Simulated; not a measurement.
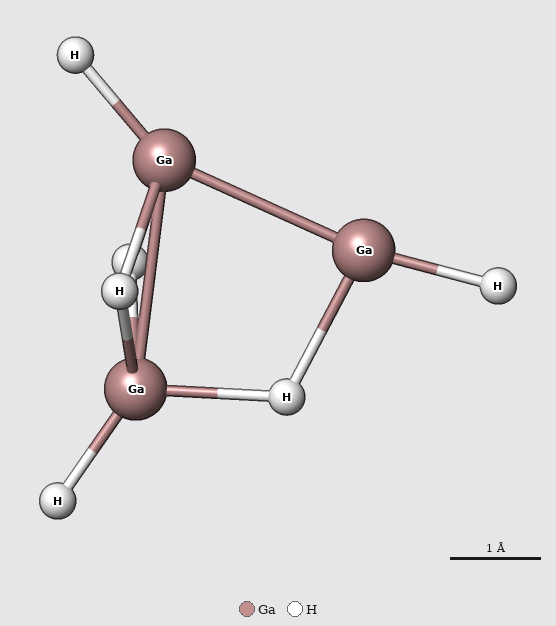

*The structure as given in the input (ball-and-stick view, seen on its broad side). Sticks mark near contacts.*

Bond lengths as drawn: Ga–Ga 2.44 to 2.60 Å and Ga–H 1.54 to 1.87 Å.

**Molecular dynamics, with input and output: Ga₃H₆ (charge +1)**

The run: molecular dynamics of Ga₃H₆, charge +1. Method and program: RKS BLYP/def2-SVP.

The geometry comes from this level: PBE0-D4/def2-SVP.

**What the program printed**
```
Functional definition: BLYP
  name "BLYP"
  cite "Becke, Phys. Rev. A 38, 3098 (1988) doi:10.1103/PhysRevA.38.3098"
  cite "Lee, Yang & Parr, Phys. Rev. B 37, 785 (1988) doi:10.1103/PhysRevB.37.785"
  parameter beta = 0.0042
  parameter a = 0.04918
  parameter b = 0.132
  parameter c = 0.2533
  parameter d = 0.349
  exchange = b88_x(beta = beta)
  correlation = lyp_c(a = a, b = b, c = c, d = d)
these checks for a lower state are left out or cut short: starts
1413 factors; their error is unknown
mean field evaluation 1: about -157205.1702 eV, gradient 4.9e1 eV
mean field evaluation 2: about -157203.7428 eV, gradient 6.4e1 eV
mean field evaluation 4: about -157209.1178 eV, gradient 2.8e0 eV
mean field evaluation 8: about -157209.1289 eV, gradient 4.3e-2 eV
mean field evaluation 16: about -157209.0657 eV, gradient 1.3e-5 eV
mean field -157209.06572208 eV, -5777.3266051545 hartree, gradient 1.3e-5 eV, S^2 0.000000; 0 other end points of the search recorded, 0 dependent functions left out
the calculation of the forces begins
reference -157209.06610764 eV, -5777.3266193236 hartree; 49, 49 occupied and 77, 77 virtual orbitals, 1413 factors
md step     0: t =     0.00 fs  T =  1500.0 K  F+E_penalty+E_count = -157209.06572208 eV  E_kin = 1.357230 eV  conserved = -157207.70849209 eV  (26 SCF iters)
these checks for a lower state are left out or cut short: starts, cluster_reference, orbital_swaps, neighbouring_geometries, increment
1413 factors; their error is unknown
mean field -157208.98133657 eV, -5777.3235040441 hartree, gradient 6.2e-6 eV, S^2 0.000000; 0 other end points of the search recorded, 0 dependent functions left out
[... from here on the field's lines of each further geometry are left out, up to the last ...]
md step     1: t =     2.00 fs  T =  1412.1 K  F+E_penalty+E_count = -157208.98133657 eV  E_kin = 1.277732 eV  conserved = -157207.70361244 eV  (28 SCF iters)
md step     2: t =     4.00 fs  T =  1182.2 K  F+E_penalty+E_count = -157208.76230436 eV  E_kin = 1.069678 eV  conserved = -157207.69270427 eV  (27 SCF iters)
md step     3: t =     6.00 fs  T =   975.0 K  F+E_penalty+E_count = -157208.57173678 eV  E_kin = 0.882199 eV  conserved = -157207.68983509 eV  (28 SCF iters)
md step     4: t =     8.00 fs  T =   851.8 K  F+E_penalty+E_count = -157208.46324507 eV  E_kin = 0.770754 eV  conserved = -157207.69320182 eV  (28 SCF iters)
md step     5: t =    10.00 fs  T =   763.7 K  F+E_penalty+E_count = -157208.38691904 eV  E_kin = 0.691046 eV  conserved = -157207.69720076 eV  (27 SCF iters)
md step     6: t =    12.00 fs  T =   645.5 K  F+E_penalty+E_count = -157208.27858550 eV  E_kin = 0.584073 eV  conserved = -157207.69662863 eV  (28 SCF iters)
md step     7: t =    14.00 fs  T =   511.0 K  F+E_penalty+E_count = -157208.14887338 eV  E_kin = 0.462328 eV  conserved = -157207.68954725 eV  (29 SCF iters)
md step     8: t =    16.00 fs  T =   455.4 K  F+E_penalty+E_count = -157208.09611545 eV  E_kin = 0.412049 eV  conserved = -157207.68804150 eV  (29 SCF iters)
md step     9: t =    18.00 fs  T =   506.1 K  F+E_penalty+E_count = -157208.14547999 eV  E_kin = 0.457944 eV  conserved = -157207.69272872 eV  (29 SCF iters)
md step    10: t =    20.00 fs  T =   602.3 K  F+E_penalty+E_count = -157208.23270613 eV  E_kin = 0.544941 eV  conserved = -157207.69463370 eV  (27 SCF iters)
md step    11: t =    22.00 fs  T =   702.6 K  F+E_penalty+E_count = -157208.32132851 eV  E_kin = 0.635759 eV  conserved = -157207.69470023 eV  (27 SCF iters)
md step    12: t =    24.00 fs  T =   801.8 K  F+E_penalty+E_count = -157208.40760760 eV  E_kin = 0.725454 eV  conserved = -157207.69419169 eV  (28 SCF iters)
md step    13: t =    26.00 fs  T =   902.2 K  F+E_penalty+E_count = -157208.49611322 eV  E_kin = 0.816314 eV  conserved = -157207.69543156 eV  (29 SCF iters)
md step    14: t =    28.00 fs  T =   986.0 K  F+E_penalty+E_count = -157208.56868471 eV  E_kin = 0.892155 eV  conserved = -157207.69643749 eV  (28 SCF iters)
the calculation of the forces begins
reference -157208.60935928 eV, -5777.3098341309 hartree; 49, 49 occupied and 77, 77 virtual orbitals, 1413 factors
these checks for a lower state are left out or cut short: starts
1413 factors; their error is unknown
mean field -157208.60897672 eV, -5777.3098200719 hartree, gradient 1.7e-5 eV, S^2 0.000000; 0 other end points of the search recorded, 0 dependent functions left out
the calculation of the forces begins
reference -157208.60935928 eV, -5777.3098341309 hartree; 49, 49 occupied and 77, 77 virtual orbitals, 1413 factors
md step    15: t =    30.00 fs  T =  1038.1 K  F+E_penalty+E_count = -157208.60897672 eV  E_kin = 0.939300 eV  conserved = -157207.69444391 eV  (13 SCF iters)
```

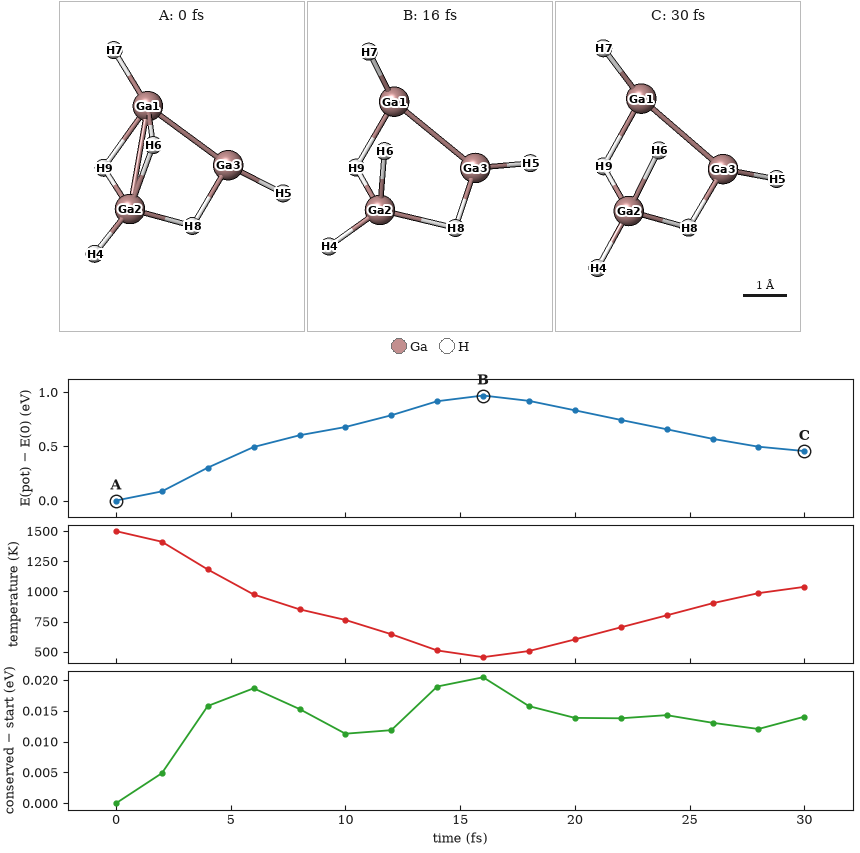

*Frames of the molecular dynamics (ball-and-stick, seen at a tilt) above the curves, on which the letters mark them.*

The trajectory kept here has 16 frames over 30 fs. The temperature starts at 1500 K, ranges from 455 to 1500 K and averages 749 K over the second half. The potential energy ends 0.457 eV above its first value. The conserved quantity stays within 0.02 eV. After an unweighted best fit of the last frame on the first, the root-mean-square displacement is 0.22 Å.

```
Total energy: -157208.60935928 eV, -5777.3098341309 hartree
Atom 0 at    -0.795594     1.217374    -0.831951 Å, force     0.586630    -0.358653    -0.022149 eV/Å
Atom 1 at     0.385643    -0.131037     1.306193 Å, force    -0.486850     0.887622    -0.167215 eV/Å
Atom 2 at     0.219397    -1.121092    -1.388762 Å, force    -0.676927     0.833170    -0.580742 eV/Å
Atom 3 at     0.406563    -0.751933     2.698756 Å, force     0.251572     0.076376     0.589597 eV/Å
Atom 4 at     0.321376    -2.269174    -2.432357 Å, force     0.212897    -0.322672    -0.009280 eV/Å
Atom 5 at     0.995707     1.031646     0.168863 Å, force    -0.265184    -0.287800     0.686915 eV/Å
Atom 6 at    -1.111348     2.788840    -0.716450 Å, force    -0.040311    -0.623485    -0.031941 eV/Å
Atom 7 at     0.650706    -1.427191     0.273530 Å, force     0.083332    -0.519106    -0.615123 eV/Å
Atom 8 at    -1.268458     0.142504     0.619256 Å, force     0.334840     0.314547     0.149937 eV/Å
Dipole moment:     0.046902    -0.083343    -0.113902 e Å
Checks for a lower state left out: starts
```

**Trajectory as extended XYZ (Å, eV, eV/Å), 16 frames, from step=0 to step=15**
```
9
Properties=species:S:1:pos:R:3:forces:R:3 step=0 time_fs=0.0 energy=-157209.06572 temperature=1500.0
Ga   -0.7023    1.0879   -0.7595   -0.1889   0.2490  -0.2754
Ga    0.3384   -0.0565    1.3256    0.1346  -0.1034   0.3845
Ga    0.1705   -1.0738   -1.4850    0.0018  -0.1194  -0.2626
H     0.7060   -0.0983    2.8180    0.0461  -0.0008   0.1922
H     0.6376   -2.3793   -2.1818    0.0736  -0.2062  -0.1031
H     0.8042    1.2047    0.2447    0.1001   0.0915   0.0043
H    -1.4071    2.4388   -0.9692   -0.0892   0.1771  -0.0230
H     0.7112   -1.3296    0.2817    0.0389  -0.0712   0.0232
H    -1.2584    0.2061    0.7256   -0.1170  -0.0166   0.0600
9
Properties=species:S:1:pos:R:3:forces:R:3 step=1 time_fs=2.0 energy=-157208.98134 temperature=1412.1
Ga   -0.7103    1.0964   -0.7648    0.1655  -0.0145   0.0862
Ga    0.3425   -0.0641    1.3197    0.0860   0.5819   1.3965
Ga    0.1736   -1.0782   -1.4747    0.1674  -0.4157  -0.7530
H     0.6363   -0.0476    2.8760   -0.0451  -0.0956  -0.4289
H     0.6116   -2.3619   -2.3347   -0.0909   0.2869   0.4034
H     0.8233    1.2817    0.3422   -0.1896  -0.1982  -0.1618
H    -1.2884    2.4913   -0.9431   -0.3006   0.4071  -0.0942
H     0.7501   -1.2590    0.2998    0.1644  -0.6155  -0.3449
H    -1.2825    0.1816    0.7379    0.0427   0.0636  -0.1033
9
Properties=species:S:1:pos:R:3:forces:R:3 step=2 time_fs=4.0 energy=-157208.76230 temperature=1182.2
Ga   -0.7183    1.1049   -0.7701    0.2486   0.1456   0.2847
Ga    0.3466   -0.0715    1.3146   -0.0545   1.1787   2.0784
Ga    0.1768   -1.0827   -1.4648    0.2465  -0.5537  -1.2094
H     0.5649   -0.0005    2.9176   -0.0369  -0.2227  -0.8180
H     0.5820   -2.3335   -2.4721   -0.1695   0.5696   0.8314
H     0.8352    1.3511    0.4334   -0.3614  -0.4825  -0.2677
H    -1.1811    2.5594   -0.9207   -0.3130   0.2084  -0.1024
H     0.7953   -1.2120    0.3047    0.2507  -0.9613  -0.5832
H    -1.3049    0.1595    0.7462    0.1895   0.1180  -0.2139
9
Properties=species:S:1:pos:R:3:forces:R:3 step=3 time_fs=6.0 energy=-157208.57174 temperature=975.0
Ga   -0.7261    1.1134   -0.7751    0.2411   0.5457   0.3409
Ga    0.3508   -0.0781    1.3106   -0.1659   1.3992   2.1431
Ga    0.1801   -1.0876   -1.4555    0.2387  -0.4621  -1.4884
H     0.4921    0.0381    2.9279    0.0458  -0.3543  -0.8676
H     0.5460   -2.2833   -2.5777   -0.1616   0.5932   1.0612
H     0.8333    1.4021    0.5145   -0.4078  -0.6893  -0.3530
H    -1.0859    2.6355   -0.9021   -0.2651  -0.2678  -0.0750
H     0.8501   -1.2018    0.2872    0.1878  -0.8984  -0.4998
H    -1.3201    0.1420    0.7463    0.2870   0.1338  -0.2615
9
Properties=species:S:1:pos:R:3:forces:R:3 step=4 time_fs=8.0 energy=-157208.46324 temperature=851.8
Ga   -0.7338    1.1223   -0.7800    0.2870   0.8313   0.3126
Ga    0.3548   -0.0840    1.3078   -0.2091   1.2666   1.6579
Ga    0.1836   -1.0928   -1.4471    0.1721  -0.1615  -1.5330
H     0.4210    0.0631    2.9050    0.1567  -0.4635  -0.5693
H     0.5038   -2.2103   -2.6427   -0.0929   0.3999   1.0586
H     0.8158    1.4266    0.5820   -0.3419  -0.7636  -0.4459
H    -1.0008    2.7014   -0.8864   -0.2669  -0.6810  -0.0446
H     0.9121   -1.2261    0.2507   -0.0169  -0.5468  -0.1845
H    -1.3243    0.1295    0.7364    0.3118   0.1185  -0.2518
9
Properties=species:S:1:pos:R:3:forces:R:3 step=5 time_fs=10.0 energy=-157208.38692 temperature=763.7
Ga   -0.7413    1.1316   -0.7848    0.4073   0.8226   0.2422
Ga    0.3587   -0.0892    1.3060   -0.2395   0.9665   0.8864
Ga    0.1872   -1.0980   -1.4396    0.0664   0.3389  -1.2832
H     0.3559    0.0704    2.8603    0.2477  -0.5313   0.0325
H     0.4580   -2.1220   -2.6671    0.0211   0.0041   0.7764
H     0.7851    1.4219    0.6325   -0.1827  -0.6663  -0.5545
H    -0.9259    2.7411   -0.8724   -0.3234  -0.8458  -0.0207
H     0.9734   -1.2712    0.2070   -0.2517  -0.1762   0.1170
H    -1.3165    0.1216    0.7169    0.2547   0.0874  -0.1961
9
Properties=species:S:1:pos:R:3:forces:R:3 step=6 time_fs=12.0 energy=-157208.27859 temperature=645.5
Ga   -0.7486    1.1414   -0.7893    0.5671   0.4968   0.1524
Ga    0.3625   -0.0939    1.3046   -0.2818   0.5924   0.1559
Ga    0.1908   -1.1031   -1.4327   -0.0556   0.9967  -0.7107
H     0.3002    0.0574    2.8168    0.2848  -0.5642   0.7080
H     0.4130   -2.0335   -2.6619    0.1588  -0.5612   0.1880
H     0.7474    1.3917    0.6618    0.0463  -0.3850  -0.6709
H    -0.8633    2.7486   -0.8592   -0.4035  -0.7149  -0.0024
H     1.0252   -1.3232    0.1678   -0.4411   0.0866   0.2879
H    -1.2990    0.1171    0.6898    0.1249   0.0525  -0.1082
9
Properties=species:S:1:pos:R:3:forces:R:3 step=7 time_fs=14.0 energy=-157208.14887 temperature=511.0
Ga   -0.7556    1.1514   -0.7939    0.7215  -0.1085   0.0553
Ga    0.3661   -0.0982    1.3033   -0.3407   0.2085  -0.0849
Ga    0.1943   -1.1076   -1.4262   -0.1440   1.5912  -0.0576
H     0.2554    0.0227    2.8003    0.2897  -0.5907   0.9780
H     0.3741   -1.9665   -2.6494    0.2608  -1.0884  -0.4776
H     0.7115    1.3468    0.6654    0.3032   0.0168  -0.7651
H    -0.8161    2.7286   -0.8461   -0.4790  -0.2903   0.0108
H     1.0601   -1.3718    0.1396   -0.5658   0.2419   0.3458
H    -1.2767    0.1145    0.6586   -0.0457   0.0196  -0.0048
9
Properties=species:S:1:pos:R:3:forces:R:3 step=8 time_fs=16.0 energy=-157208.09611 temperature=455.4
Ga   -0.7621    1.1614   -0.7983    0.8321  -0.8627  -0.0421
Ga    0.3696   -0.1025    1.3020   -0.4278  -0.0742   0.3322
Ga    0.1978   -1.1113   -1.4198   -0.1523   1.7386   0.0776
H     0.2217   -0.0347    2.8214    0.3246  -0.5882   0.5825
H     0.3451   -1.9410   -2.6553    0.2613  -1.1976  -0.6428
H     0.6872    1.3024    0.6397    0.5173   0.3434  -0.7717
H    -0.7872    2.6975   -0.8326   -0.5300   0.3274   0.0201
H     1.0734   -1.4113    0.1246   -0.6228   0.3204   0.3483
H    -1.2561    0.1127    0.6272   -0.2025  -0.0069   0.0960
9
Properties=species:S:1:pos:R:3:forces:R:3 step=9 time_fs=18.0 energy=-157208.14548 temperature=506.1
Ga   -0.7683    1.1710   -0.8028    0.8852  -1.4249  -0.1325
Ga    0.3728   -0.1067    1.3008   -0.5143  -0.1434   0.9515
Ga    0.2012   -1.1139   -1.4133   -0.1228   1.3759  -0.4967
H     0.2004   -0.1146    2.8647    0.3929  -0.4905  -0.1262
H     0.3261   -1.9615   -2.6857    0.1891  -0.8198  -0.1284
H     0.6826    1.2711    0.5844    0.6173   0.3691  -0.6141
H    -0.7786    2.6789   -0.8183   -0.5518   0.8062   0.0289
H     1.0628   -1.4385    0.1229   -0.6119   0.3459   0.3357
H    -1.2433    0.1106    0.5994   -0.2838  -0.0186   0.1818
9
Properties=species:S:1:pos:R:3:forces:R:3 step=10 time_fs=20.0 energy=-157208.23271 temperature=602.3
Ga   -0.7739    1.1798   -0.8074    0.8916  -1.4110  -0.1976
Ga    0.3757   -0.1111    1.3002   -0.5686  -0.0120   1.2982
Ga    0.2046   -1.1158   -1.4071   -0.1336   0.8640  -1.2444
H     0.1940   -0.2135    2.9033    0.4470  -0.3018  -0.6880
H     0.3143   -2.0133   -2.7212    0.1249  -0.3096   0.5394
H     0.7017    1.2540    0.5054    0.5806   0.0972  -0.2993
H    -0.7912    2.6912   -0.8028   -0.5483   0.7487   0.0348
H     1.0288   -1.4525    0.1341   -0.5392   0.3276   0.3116
H    -1.2413    0.1078    0.5785   -0.2544  -0.0032   0.2452
9
Properties=species:S:1:pos:R:3:forces:R:3 step=11 time_fs=22.0 energy=-157208.32133 temperature=702.6
Ga   -0.7791    1.1878   -0.8122    0.8566  -0.8980  -0.2090
Ga    0.3784   -0.1155    1.3003   -0.5947   0.1794   1.3022
Ga    0.2079   -1.1173   -1.4015   -0.1996   0.4711  -1.7359
H     0.2048   -0.3241    2.9156    0.4581  -0.0864  -0.9256
H     0.3073   -2.0771   -2.7360    0.0977   0.0707   0.9594
H     0.7431    1.2405    0.4149    0.4349  -0.2469   0.0580
H    -0.8247    2.7322   -0.7860   -0.5058   0.2044   0.0269
H     0.9740   -1.4539    0.1573   -0.4183   0.2584   0.2483
H    -1.2490    0.1049    0.5670   -0.1289   0.0474   0.2758
9
Properties=species:S:1:pos:R:3:forces:R:3 step=12 time_fs=24.0 energy=-157208.40761 temperature=801.8
Ga   -0.7838    1.1953   -0.8170    0.7873  -0.3344  -0.1634
Ga    0.3807   -0.1198    1.3011   -0.6022   0.3541   1.0683
Ga    0.2111   -1.1185   -1.3969   -0.2985   0.2609  -1.8809
H     0.2332   -0.4383    2.8925    0.4244   0.0922  -0.8314
H     0.3039   -2.1384   -2.7140    0.1005   0.2651   1.0756
H     0.8012    1.2175    0.3264    0.2249  -0.4816   0.3534
H    -0.8778    2.7810   -0.7681   -0.4101  -0.4035   0.0048
H     0.9031   -1.4455    0.1900   -0.2676   0.1201   0.1052
H    -1.2618    0.1038    0.5661    0.0411   0.1271   0.2685
9
Properties=species:S:1:pos:R:3:forces:R:3 step=13 time_fs=26.0 energy=-157208.49611 temperature=902.2
Ga   -0.7881    1.2027   -0.8219    0.7055  -0.0231  -0.0918
Ga    0.3826   -0.1239    1.3025   -0.5899   0.5484   0.6664
Ga    0.2141   -1.1195   -1.3934   -0.4129   0.2451  -1.6949
H     0.2779   -0.5491    2.8374    0.3598   0.1813  -0.4368
H     0.3045   -2.1896   -2.6509    0.1241   0.2700   0.9260
H     0.8681    1.1760    0.2513    0.0022  -0.5554   0.5565
H    -0.9466    2.8146   -0.7500   -0.2762  -0.7838  -0.0196
H     0.8218   -1.4325    0.2268   -0.1112  -0.0970  -0.1389
H    -1.2729    0.1076    0.5754    0.1986   0.2146   0.2331
9
Properties=species:S:1:pos:R:3:forces:R:3 step=14 time_fs=28.0 energy=-157208.56869 temperature=986.0
Ga   -0.7920    1.2100   -0.8269    0.6322  -0.0377  -0.0352
Ga    0.3843   -0.1277    1.3043   -0.5532   0.7818   0.1785
Ga    0.2169   -1.1204   -1.3907   -0.5396   0.4470  -1.2140
H     0.3366   -0.6533    2.7654    0.2934   0.1518   0.1421
H     0.3098   -2.2306   -2.5520    0.1634   0.0652   0.5357
H     0.9352    1.1132    0.1973   -0.1778  -0.4817   0.6710
H    -1.0262    2.8182   -0.7326   -0.1385  -0.8582  -0.0347
H     0.7361   -1.4231    0.2584    0.0169  -0.3518  -0.4321
H    -1.2765    0.1196    0.5937    0.3032   0.2834   0.1887
9
Properties=species:S:1:pos:R:3:forces:R:3 step=15 time_fs=30.0 energy=-157208.60898 temperature=1038.1
Ga   -0.7956    1.2174   -0.8320    0.5866  -0.3587  -0.0221
Ga    0.3856   -0.1310    1.3062   -0.4869   0.8876  -0.1672
Ga    0.2194   -1.1211   -1.3888   -0.6769   0.8332  -0.5807
H     0.4066   -0.7519    2.6988    0.2516   0.0764   0.5896
H     0.3214   -2.2692   -2.4324    0.2129  -0.3227  -0.0093
H     0.9957    1.0316    0.1689   -0.2652  -0.2878   0.6869
H    -1.1113    2.7888   -0.7165   -0.0403  -0.6235  -0.0319
H     0.6507   -1.4272    0.2735    0.0833  -0.5191  -0.6151
H    -1.2685    0.1425    0.6193    0.3348   0.3145   0.1499
```

The run was set up as follows.

**Input file**
```yaml
crystal:
  periodic: [false, false, false]
  atoms:
    - {symbol: Ga, position_ang: [-0.702305, 1.087907, -0.759540]}
    - {symbol: Ga, position_ang: [0.338382, -0.056495, 1.325567]}
    - {symbol: Ga, position_ang: [0.170494, -1.073796, -1.484990]}
    - {symbol: H, position_ang: [0.705989, -0.098329, 2.817968]}
    - {symbol: H, position_ang: [0.637615, -2.379337, -2.181777]}
    - {symbol: H, position_ang: [0.804183, 1.204708, 0.244681]}
    - {symbol: H, position_ang: [-1.407111, 2.438808, -0.969214]}
    - {symbol: H, position_ang: [0.711157, -1.329566, 0.281724]}
    - {symbol: H, position_ang: [-1.258393, 0.206100, 0.725591]}
basis:
  gaussian: {orbitals: def2-SVP}
total_charge: 1
hamiltonian: {xc: {name: BLYP}}
md: {timestep: 2 fs, n_steps: 15, ensemble: nvt_nose_hoover, temperature: 1500, initial_velocities: maxwell_boltzmann, seed: 518}
scf: {omitted_lower_state_checks: [starts]}
```

Command:
```bash
dft run in.yaml --threads 4 --pin off --events-out ev --progress --plain --max-ram 3916MiB
```

**Summary**

| quantity | value |
| --- | --- |
| outcome | finished |
| mean temperature over the second half | 749 K |
| trajectory | 15 steps, 30 fs |
| ensemble | nvt_nose_hoover |
| temperature in the input | 1500 K |
| time step | 2 fs |
| potential energy (last step) | −157208.6094 eV |
| SCF solution under orbital rotations (last step) | stable |
| largest force (length of the vector) (last step) | 1.221 eV/Å |
| hardware | 4 threads of Arm Neoverse V1, 95 GiB of memory available, shared host |
| wall time | 28 s (CPU time 1.8 min) |
| peak memory | 0.4 GiB |

So short a trajectory is not equilibrated. The temperature stays far from the 1500 K of the thermostat over the second half: the run isn't equilibrated.
